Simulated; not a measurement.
# How the atoms of SrO vibrate

SrO in the hexagonal space group P6₃/mmc. The arrows show how the atoms move in one of the vibrations at the zone centre; half a period later all arrows turn round. Modes computed with LDA by linear response (a plane-wave cutoff of 420 eV and 9 × 9 × 4 k-points), at the computed lattice constants.

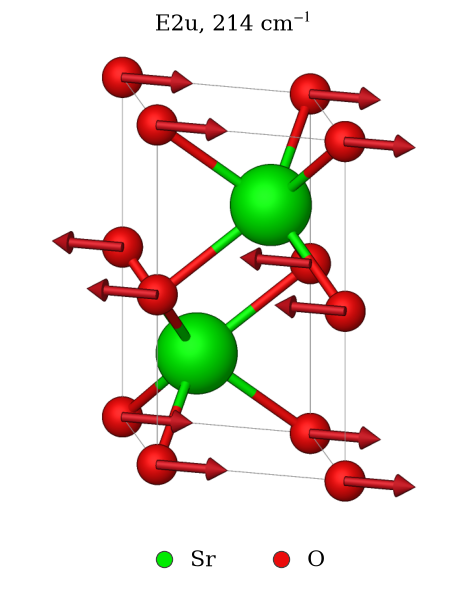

The E2u mode at 214 cm⁻¹ is twofold, so the motion can also point elsewhere; in it only O atoms move. It absorbs no infrared light.

This is not the usual form of SrO, which has the space group Fm3̄m.

Measured cost: 67 s on 2 threads of Arm Neoverse V2, shared host (DFPT phonons, LDA, SrO, 4 atoms, k-mesh 9×9×4, cutoff 420 eV).
